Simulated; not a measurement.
# Which phonons couple to the electrons of Ir

Iridium (Ir, space group Fm3̄m, No. 225), with a = 3.871 Å. Computed with PBE: phonons by linear response on 8 × 8 × 8 wavevectors and couplings interpolated to a 44 × 44 × 44 mesh, at the computed lattice constants.

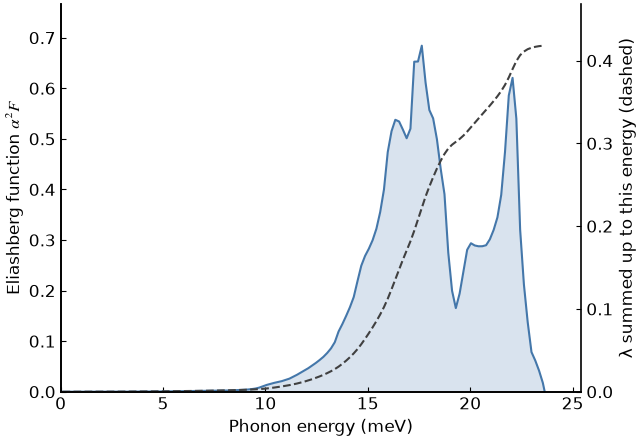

α²F counts the phonons at each energy, weighted by how strongly they scatter electrons at the Fermi level; λ is twice the integral of α²F(ω)/ω. The dashed line ends at λ = 0.42. Half of it comes from phonons under 17.5 meV. The logarithmic mean of the phonon energies, weighted by the coupling, is 17.3 meV. With μ* = 0.1 for the Coulomb repulsion the Allen–Dynes formula turns these numbers into a superconducting transition near 1 K, an estimate that depends strongly on λ and μ*. The measured transition lies at 0.11 K. The density of states at the Fermi level is 0.47 per eV, spin and cell. Halving the mesh of the coupling within this run changes λ by 2 %, so it is settled no better than that.

Spin–orbit coupling is left out; with Ir in the crystal it can change these values noticeably.

Measured cost: 7.2 min on 1 × NVIDIA GB200 (shared by up to 2 runs) with 16 threads of Arm Neoverse V2, shared host (DFPT phonons and electron-phonon coupling, PBE, Ir, 1 atom, k-mesh 24×24×24, cutoff 420 eV, q-mesh 8×8×8, dense mesh 44×44×44).
